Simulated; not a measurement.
# Relaxation around a Ba vacancy in BaO

A Ba vacancy in BaO, a crystal with space group Fm3̄m: charge state −1, in a supercell of 23 atoms whose total spin moment was set to 1 μB. The atoms were relaxed with r²SCAN.

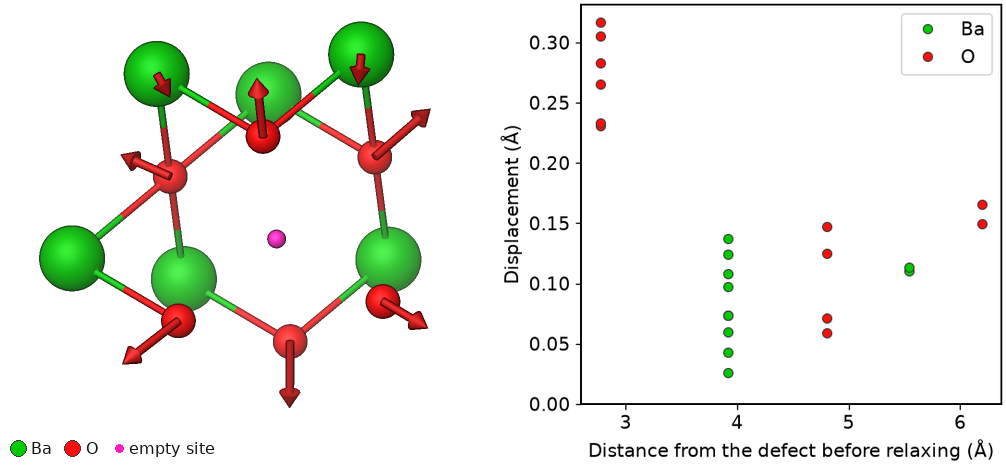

Left: the surroundings of the defect before relaxing, with arrows 5 times as long as the displacements. Right: how far each atom moves.

The nearest neighbours of the empty site are six O. Their distance from it grows from 2.77 to 3.04 Å on average. They don't all do so alike: afterwards they lie between 3.00 and 3.09 Å away. The largest displacement is 0.32 Å; beyond 3.9 Å, half the shortest distance between a defect and its periodic image, no atom moves by more than 0.17 Å.

Measured cost: 3.5 min on 4 threads of Arm Neoverse V1, shared host (relaxation of atoms, r2SCAN, spin-polarised, Ba11O12, 23 atoms, charge -1, k-mesh 1×1×1, cutoff 500 eV).
